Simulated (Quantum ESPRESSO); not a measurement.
## Ni₂H: projected density-of-states run (part 1 of 4)

- system: Ni₂H (P1, 3 atoms in the cell)
- method: Kohn-Sham DFT of a periodic cell, RPBE, DFT+U, unnamed-code NC SR PBE, spin-polarised (Quantum ESPRESSO 7.5)

The structure derives from an entry of the Crystallography Open Database.

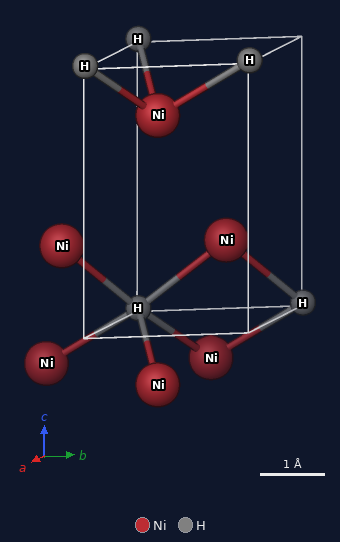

The structure as given in the input (ball-and-stick view of the cell of the calculation, seen slightly off an axis; bonded neighbours outside the cell are drawn too). An atom can appear more than once, as a periodic image.

## Input file
```
&CONTROL
  calculation = 'scf'
  prefix = 'pwscf'
  outdir = './tmp'
  pseudo_dir = './pseudo'
  tprnfor = .true.
  tstress = .true.
  disk_io = 'low'
/
&SYSTEM
  ibrav = 0
  nat = 3
  ntyp = 2
  ecutwfc = 103
  nbnd = 30
  input_dft = 'rpbe'
  occupations = 'smearing'
  smearing = 'mp'
  degauss = 0.01469973
  nspin = 2
  starting_magnetization(1) = 0.0556
  starting_magnetization(2) = 0
/
&ELECTRONS
  conv_thr = 6d-10
  electron_maxstep = 120
  mixing_beta = 0.3
/
ATOMIC_SPECIES
Ni    58.6934 Ni.upf
H      1.0080 H.upf
CELL_PARAMETERS bohr
   5.0266734757    0.0000000000    0.0000000000
  -2.5133367473    4.3532269201    0.0000000000
   0.0000000000    0.0000000000    8.1825141196
ATOMIC_POSITIONS bohr
Ni     2.6497620601    1.5389163007    6.4736939904
Ni    -0.2728506320    2.7264699441    2.2720882816
H      0.1364253003    0.0878406752    0.1240630336
K_POINTS automatic
5 5 3 0 0 0
HUBBARD {ortho-atomic}
U Ni-3d 2.0
```

## File pp_density.in
```
&INPUTPP
  prefix = 'pwscf'
  outdir = './tmp'
  filplot = 'density.dat'
  plot_num = 0
/
&PLOT
  nfile = 1
  filepp(1) = 'density.dat'
  iflag = 3
  output_format = 6
  fileout = 'density.cube'
/
```

## File pp_potential.in
```
&INPUTPP
  prefix = 'pwscf'
  outdir = './tmp'
  filplot = 'potential.dat'
  plot_num = 11
/
&PLOT
  nfile = 1
  filepp(1) = 'potential.dat'
  iflag = 3
  output_format = 6
  fileout = 'potential.cube'
/
```

## File pp_spin.in
```
&INPUTPP
  prefix = 'pwscf'
  outdir = './tmp'
  filplot = 'spin.dat'
  plot_num = 6
/
&PLOT
  nfile = 1
  filepp(1) = 'spin.dat'
  iflag = 3
  output_format = 6
  fileout = 'spin.cube'
/
```

## File pp_elf.in
```
&INPUTPP
  prefix = 'pwscf'
  outdir = './tmp'
  filplot = 'elf.dat'
  plot_num = 8
/
&PLOT
  nfile = 1
  filepp(1) = 'elf.dat'
  iflag = 3
  output_format = 6
  fileout = 'elf.cube'
/
```

## File nscf.in
```
&CONTROL
  calculation = 'nscf'
  prefix = 'pwscf'
  outdir = './tmp'
  pseudo_dir = './pseudo'
  disk_io = 'low'
/
&SYSTEM
  ibrav = 0
  nat = 3
  ntyp = 2
  ecutwfc = 103
  nbnd = 30
  input_dft = 'rpbe'
  occupations = 'tetrahedra_opt'
  nspin = 2
  starting_magnetization(1) = 0.0556
  starting_magnetization(2) = 0
/
&ELECTRONS
  conv_thr = 1d-08
  electron_maxstep = 120
  mixing_beta = 0.3
/
ATOMIC_SPECIES
Ni    58.6934 Ni.upf
H      1.0080 H.upf
CELL_PARAMETERS bohr
   5.0266734757    0.0000000000    0.0000000000
  -2.5133367473    4.3532269201    0.0000000000
   0.0000000000    0.0000000000    8.1825141196
ATOMIC_POSITIONS bohr
Ni     2.6497620601    1.5389163007    6.4736939904
Ni    -0.2728506320    2.7264699441    2.2720882816
H      0.1364253003    0.0878406752    0.1240630336
K_POINTS automatic
8 8 5 0 0 0
HUBBARD {ortho-atomic}
U Ni-3d 2.0
```

## File projwfc.in
```
&PROJWFC
  prefix = 'pwscf'
  outdir = './tmp'
  filpdos = 'p'
  Emin = 0
  Emax = 25
  DeltaE = 0.05
/
```

Hardware: 1 thread of AMD EPYC (Zen 4), 16 GiB of memory available, shared host.

Run as:
```bash
OMP_NUM_THREADS=1 pw.x -in pw.in > pw.out
OMP_NUM_THREADS=1 pp.x -in pp_density.in > pp_density.out
OMP_NUM_THREADS=1 pp.x -in pp_potential.in > pp_potential.out
OMP_NUM_THREADS=1 pp.x -in pp_spin.in > pp_spin.out
OMP_NUM_THREADS=1 pp.x -in pp_elf.in > pp_elf.out
OMP_NUM_THREADS=1 pw.x -in nscf.in > nscf.out
OMP_NUM_THREADS=1 projwfc.x -in projwfc.in > projwfc.out
```

## Log
```
This program is part of the open-source Quantum ESPRESSO suite
     for quantum simulation of materials; please cite
         "P. Giannozzi et al., J. Phys.:Condens. Matter 21 395502 (2009);
         "P. Giannozzi et al., J. Phys.:Condens. Matter 29 465901 (2017);
         "P. Giannozzi et al., J. Chem. Phys. 152 154105 (2020);
          URL
     in publications or presentations arising from this work. More details at

     IMPORTANT: XC functional enforced from input :
     Exchange-correlation= RPBE
                           (   1   4  44   4   0   0   0)
     Any further DFT definition will be discarded
     Please, verify this is what you really want

     G-vector sticks info
     --------------------
     sticks:   dense  smooth     PW     G-vecs:    dense   smooth      PW
     Sum         721     721    211                25265    25265    3995

     Using Slab Decomposition

     bravais-lattice index     =            0
     lattice parameter (alat)  =       5.0267  a.u.
     unit-cell volume          =     179.0518 (a.u.)^3
     number of atoms/cell      =            3
     number of atomic types    =            2
     number of electrons       =        37.00
     number of Kohn-Sham states=           30
     kinetic-energy cutoff     =     103.0000  Ry
     charge density cutoff     =     412.0000  Ry
     scf convergence threshold =      6.0E-10
     mixing beta               =       0.3000
     number of iterations used =            8  plain     mixing
     Exchange-correlation= RPBE
                           (   1   4  44   4   0   0   0)
     Hubbard projectors: ortho-atomic
     Hubbard parameters of DFT+U (Dudarev formulation) in eV:
     U(Ni-3d) =  2.0000

     Internal variables: lda_plus_u =T, lda_plus_u_kind = 0

     Internal variables: orbital_resolved =F, hub_pot_fix =F, apply_U = F

     celldm(1)=   5.026673  celldm(2)=   0.000000  celldm(3)=   0.000000
     celldm(4)=   0.000000  celldm(5)=   0.000000  celldm(6)=   0.000000

     crystal axes: (cart. coord. in units of alat)
               a(1) = (   1.000000   0.000000   0.000000 )
               a(2) = (  -0.500000   0.866025   0.000000 )
               a(3) = (   0.000000   0.000000   1.627819 )

     reciprocal axes: (cart. coord. in units 2 pi/alat)
               b(1) = (  1.000000  0.577350 -0.000000 )
               b(2) = (  0.000000  1.154701  0.000000 )
               b(3) = (  0.000000 -0.000000  0.614319 )

     PseudoPot. # 1 for Ni read from file:
     Ni.upf
     Pseudo is Norm-conserving + core correction, Zval = 18.0
    unnamed make-channels, of a published file: Generated using ONCVPSP code by D. R.
     Using radial grid of 1372 points,  6 beta functions with:
                l(1) =   0
                l(2) =   0
                l(3) =   1
                l(4) =   1
                l(5) =   2
                l(6) =   2

     PseudoPot. # 2 for H  read from file:
     H.upf
     Pseudo is Norm-conserving, Zval =  1.0
    unnamed make-channels, of a published file: Generated using ONCVPSP code by D. R.
     Using radial grid of 1166 points,  3 beta functions with:
                l(1) =   0
                l(2) =   0
                l(3) =   1

     atomic species   valence    mass     pseudopotential
     Ni               18.00    58.69340     Ni( 1.00)
     H                 1.00     1.00800     H ( 1.00)

     Starting magnetic structure
     atomic species   magnetization
     Ni              0.056
     H               0.000

     No symmetry found

   Cartesian axes

     site n.     atom                  positions (alat units)
         1        Ni     tau(   1) = (   0.5271403   0.3061500   1.2878684  )
         2        Ni     tau(   2) = (  -0.0542806   0.5424004   0.4520063  )
         3        H      tau(   3) = (   0.0271403   0.0174749   0.0246809  )

     number of k points=    38  Methfessel-Paxton smearing, width (Ry)=  0.0147
                       cart. coord. in units 2pi/alat
        k(    1) = (   0.0000000   0.0000000   0.0000000), wk =   0.0133333
        k(    2) = (   0.0000000   0.0000000   0.2047730), wk =   0.0266667
        k(    3) = (   0.0000000   0.2309401   0.0000000), wk =   0.0266667
        k(    4) = (   0.0000000   0.2309401   0.2047730), wk =   0.0266667
        k(    5) = (   0.0000000   0.4618802   0.0000000), wk =   0.0266667
        k(    6) = (   0.0000000   0.4618802   0.2047730), wk =   0.0266667
        k(    7) = (   0.2000000   0.3464102   0.0000000), wk =   0.0266667
        k(    8) = (   0.2000000   0.3464102   0.2047730), wk =   0.0266667
        k(    9) = (   0.2000000   0.5773503   0.0000000), wk =   0.0266667
        k(   10) = (   0.2000000   0.5773503   0.2047730), wk =   0.0266667
        k(   11) = (  -0.2000000   0.1154701   0.0000000), wk =   0.0266667
        k(   12) = (   0.2000000   0.1154701   0.0000000), wk =   0.0266667
        k(   13) = (   0.0000000  -0.2309401   0.2047730), wk =   0.0266667
        k(   14) = (  -0.2000000   0.1154701   0.2047730), wk =   0.0266667
        k(   15) = (   0.2000000   0.1154701   0.2047730), wk =   0.0266667
        k(   16) = (  -0.2000000  -0.1154701   0.2047730), wk =   0.0266667
        k(   17) = (   0.2000000  -0.1154701   0.2047730), wk =   0.0266667
        k(   18) = (  -0.4000000   0.2309401   0.0000000), wk =   0.0266667
        k(   19) = (   0.4000000   0.2309401   0.0000000), wk =   0.0266667
        k(   20) = (   0.0000000  -0.4618802   0.2047730), wk =   0.0266667
        k(   21) = (  -0.4000000   0.2309401   0.2047730), wk =   0.0266667
        k(   22) = (   0.4000000   0.2309401   0.2047730), wk =   0.0266667
        k(   23) = (  -0.4000000  -0.2309401   0.2047730), wk =   0.0266667
        k(   24) = (   0.4000000  -0.2309401   0.2047730), wk =   0.0266667
        k(   25) = (  -0.2000000   0.3464102   0.0000000), wk =   0.0266667
        k(   26) = (   0.4000000   0.0000000   0.0000000), wk =   0.0266667
        k(   27) = (  -0.2000000  -0.3464102   0.2047730), wk =   0.0266667
        k(   28) = (  -0.2000000   0.3464102  -0.2047730), wk =   0.0266667
        k(   29) = (   0.2000000  -0.3464102  -0.2047730), wk =   0.0266667
        k(   30) = (   0.4000000   0.0000000   0.2047730), wk =   0.0266667
        k(   31) = (  -0.4000000  -0.0000000   0.2047730), wk =   0.0266667
        k(   32) = (  -0.4000000   0.4618802   0.0000000), wk =   0.0266667
        k(   33) = (   0.6000000   0.1154701   0.0000000), wk =   0.0266667
        k(   34) = (  -0.2000000  -0.5773503   0.2047730), wk =   0.0266667
        k(   35) = (  -0.4000000   0.4618802   0.2047730), wk =   0.0266667
        k(   36) = (   0.6000000   0.1154701   0.2047730), wk =   0.0266667
        k(   37) = (  -0.6000000  -0.1154701   0.2047730), wk =   0.0266667
        k(   38) = (   0.4000000  -0.4618802   0.2047730), wk =   0.0266667

     Dense  grid:    25265 G-vectors     FFT dimensions: (  36,  36,  54)

     Generating pointlists ...
     new r_m :   0.2812 (alat units)  1.4136 (a.u.) for type    1
     new r_m :   0.2812 (alat units)  1.4136 (a.u.) for type    2

     Initial potential from superposition of free atoms

     starting charge      36.9995, renormalised to      37.0000

     STARTING HUBBARD OCCUPATIONS:

     =================== HUBBARD OCCUPATIONS ===================
     ------------------------ ATOM    1 ------------------------
     Tr[ns(  1)] (up, down, total) =   5.00000  3.00000  8.00000
     Atomic magnetic moment for atom   1 =   2.00000
     SPIN  1
     eigenvalues:
       1.000  1.000  1.000  1.000  1.000
     eigenvectors (columns):
       1.000  0.000  0.000  0.000  0.000
       0.000  1.000  0.000  0.000  0.000
       0.000  0.000  1.000  0.000  0.000
       0.000  0.000  0.000  1.000  0.000
       0.000  0.000  0.000  0.000  1.000
     occupation matrix ns (before diag.):
       1.000  0.000  0.000  0.000  0.000
       0.000  1.000  0.000  0.000  0.000
       0.000  0.000  1.000  0.000  0.000
       0.000  0.000  0.000  1.000  0.000
       0.000  0.000  0.000  0.000  1.000
     SPIN  2
     eigenvalues:
       0.600  0.600  0.600  0.600  0.600
     eigenvectors (columns):
       1.000  0.000  0.000  0.000  0.000
       0.000  1.000  0.000  0.000  0.000
       0.000  0.000  1.000  0.000  0.000
       0.000  0.000  0.000  1.000  0.000
       0.000  0.000  0.000  0.000  1.000
     occupation matrix ns (before diag.):
       0.600  0.000  0.000  0.000  0.000
       0.000  0.600  0.000  0.000  0.000
       0.000  0.000  0.600  0.000  0.000
       0.000  0.000  0.000  0.600  0.000
       0.000  0.000  0.000  0.000  0.600
     ------------------------ ATOM    2 ------------------------
     Tr[ns(  2)] (up, down, total) =   5.00000  3.00000  8.00000
     Atomic magnetic moment for atom   2 =   2.00000
     SPIN  1
     eigenvalues:
       1.000  1.000  1.000  1.000  1.000
     eigenvectors (columns):
       1.000  0.000  0.000  0.000  0.000
       0.000  1.000  0.000  0.000  0.000
       0.000  0.000  1.000  0.000  0.000
       0.000  0.000  0.000  1.000  0.000
       0.000  0.000  0.000  0.000  1.000
     occupation matrix ns (before diag.):
       1.000  0.000  0.000  0.000  0.000
       0.000  1.000  0.000  0.000  0.000
       0.000  0.000  1.000  0.000  0.000
       0.000  0.000  0.000  1.000  0.000
       0.000  0.000  0.000  0.000  1.000
     SPIN  2
     eigenvalues:
       0.600  0.600  0.600  0.600  0.600
     eigenvectors (columns):
       1.000  0.000  0.000  0.000  0.000
       0.000  1.000  0.000  0.000  0.000
       0.000  0.000  1.000  0.000  0.000
       0.000  0.000  0.000  1.000  0.000
       0.000  0.000  0.000  0.000  1.000
     occupation matrix ns (before diag.):
       0.600  0.000  0.000  0.000  0.000
       0.000  0.600  0.000  0.000  0.000
       0.000  0.000  0.600  0.000  0.000
       0.000  0.000  0.000  0.600  0.000
       0.000  0.000  0.000  0.000  0.600

     Number of occupied Hubbard levels =   16.0000

     Atomic wfc used for Hubbard projectors are orthogonalized

     Starting wfcs are   21 randomized atomic wfcs +    9 random wfcs

     Self-consistent Calculation

     iteration #  1     ecut=   103.00 Ry     beta= 0.30
     Davidson diagonalization with overlap
     ethr =  1.00E-02,  avg # of iterations =  4.9

     =================== HUBBARD OCCUPATIONS ===================
     ------------------------ ATOM    1 ------------------------
     Tr[ns(  1)] (up, down, total) =   4.78278  4.29454  9.07732
     Atomic magnetic moment for atom   1 =   0.48824
     SPIN  1
     eigenvalues:
       0.932  0.938  0.966  0.973  0.974
     eigenvectors (columns):
       0.046 -0.001 -0.990 -0.133  0.014
      -0.683  0.318  0.038 -0.555 -0.351
      -0.378 -0.567  0.030 -0.284  0.673
      -0.305 -0.665 -0.069  0.356 -0.578
      -0.544  0.368 -0.114  0.684  0.298
     occupation matrix ns (before diag.):
       0.966  0.002  0.001  0.000  0.000
       0.002  0.950 -0.004 -0.001 -0.019
       0.001 -0.004  0.956 -0.018 -0.001
       0.000 -0.001 -0.018  0.954  0.002
       0.000 -0.019 -0.001  0.002  0.956
     SPIN  2
     eigenvalues:
       0.831  0.835  0.857  0.874  0.897
     eigenvectors (columns):
       0.926  0.068 -0.023 -0.371  0.017
      -0.217  0.759 -0.225 -0.407 -0.400
      -0.112  0.398  0.444 -0.199  0.769
       0.161  0.240  0.760  0.378 -0.442
       0.240  0.450 -0.416  0.717  0.229
     occupation matrix ns (before diag.):
       0.837  0.006  0.004 -0.007 -0.011
       0.006  0.853 -0.018  0.002 -0.015
       0.004 -0.018  0.878 -0.017  0.002
      -0.007  0.002 -0.017  0.865 -0.003
      -0.011 -0.015  0.002 -0.003  0.862
     ------------------------ ATOM    2 ------------------------
     Tr[ns(  2)] (up, down, total) =   4.80449  4.18854  8.99303
     Atomic magnetic moment for atom   2 =   0.61594
     SPIN  1
     eigenvalues:
       0.942  0.950  0.966  0.972  0.973
     eigenvectors (columns):
      -0.021 -0.167  0.946  0.020  0.278
      -0.396  0.598 -0.085 -0.267  0.639
       0.771  0.281 -0.054  0.421  0.383
       0.453  0.336  0.179 -0.740 -0.319
      -0.209  0.651  0.253  0.451 -0.516
     occupation matrix ns (before diag.):
       0.966  0.003  0.002  0.000  0.001
       0.003  0.960  0.006  0.001 -0.011
       0.002  0.006  0.953 -0.013  0.001
       0.000  0.001 -0.013  0.964 -0.002
       0.001 -0.011  0.001 -0.002  0.962
     SPIN  2
     eigenvalues:
       0.818  0.819  0.824  0.854  0.874
     eigenvectors (columns):
       0.959  0.106  0.008 -0.263  0.023
      -0.229  0.023 -0.068 -0.865 -0.442
      -0.141  0.017  0.093 -0.424  0.890
      -0.058  0.515  0.849  0.014 -0.101
      -0.076  0.850 -0.515  0.056  0.053
     occupation matrix ns (before diag.):
       0.821  0.008  0.005 -0.000 -0.000
       0.008  0.856 -0.009  0.002 -0.003
       0.005 -0.009  0.868 -0.005  0.001
      -0.000  0.002 -0.005  0.823 -0.002
      -0.000 -0.003  0.001 -0.002  0.821

     Number of occupied Hubbard levels =   18.0703

     Threshold (ethr) on eigenvalues was too large:
     Diagonalizing with lowered threshold

     Davidson diagonalization with overlap
     ethr =  4.12E-04,  avg # of iterations =  1.4

     total energy              =    -682.67682215 Ry
     estimated scf accuracy    <       0.15176558 Ry

     total magnetization       =     1.00 Bohr mag/cell
     absolute magnetization    =     1.26 Bohr mag/cell

     iteration #  2     ecut=   103.00 Ry     beta= 0.30
     Davidson diagonalization with overlap
     ethr =  4.10E-04,  avg # of iterations =  2.2

     total energy              =    -682.67492638 Ry
     estimated scf accuracy    <       0.15816418 Ry

     total magnetization       =     0.92 Bohr mag/cell
     absolute magnetization    =     1.13 Bohr mag/cell

     iteration #  3     ecut=   103.00 Ry     beta= 0.30
     Davidson diagonalization with overlap
     ethr =  4.10E-04,  avg # of iterations =  1.1

     total energy              =    -682.68885010 Ry
     estimated scf accuracy    <       0.57882113 Ry

     total magnetization       =     0.92 Bohr mag/cell
     absolute magnetization    =     1.14 Bohr mag/cell

     iteration #  4     ecut=   103.00 Ry     beta= 0.30
     Davidson diagonalization with overlap
     ethr =  4.10E-04,  avg # of iterations =  1.1
```

The Quantum ESPRESSO run behind this (3 atoms in its input) took 4.5 min (wall time) on one thread of AMD EPYC 9R14 (Zen 4). The machine was shared with other jobs, which can slow a run.
